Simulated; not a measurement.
# MoSi₂: projected density of states

MoSi₂ in the tetragonal space group I4/mmm; a = 3.200 Å and c = 7.861 Å. Calculated with the PBE functional (a plane-wave cutoff of 420 eV and 16 × 16 × 16 k-points); the density of states was taken on 28 × 28 × 28 k-points. Zero is the Fermi level. Much of the empty weight without a curve is what the projection leaves unassigned; the run counts them as Mo 5p, though other empty shells have a part in them.

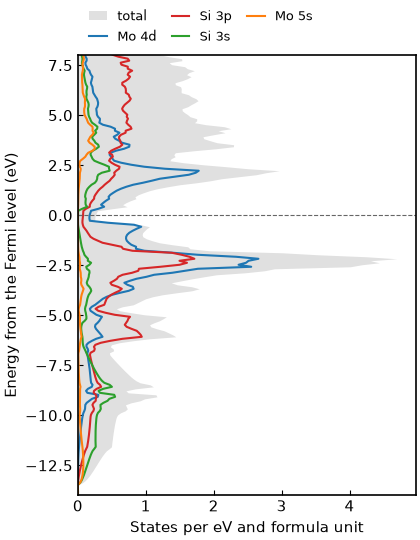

At the Fermi level lie 0.26 states per eV and formula unit, mainly Mo 4d (68 %) with Si 3p (29 %). From the Fermi level filled states run without a break down to −13.4 eV; the lowest 1 eV of this range is a mix of Si 3s (50 %), Mo 5s (36 %) and Si 3p (12 %). The tallest filled peak in the plot stands near −2.2 eV and is a mix of Mo 4d (55 %) and Si 3p (38 %).

Cost of the run (SCF, bands and DOS, PBE, Si2Mo, 3 atoms, k-mesh 16×16×16, cutoff 420 eV, dense mesh 28×28×28): 33 s of wall time on 2 threads of Arm Neoverse V1, shared host.
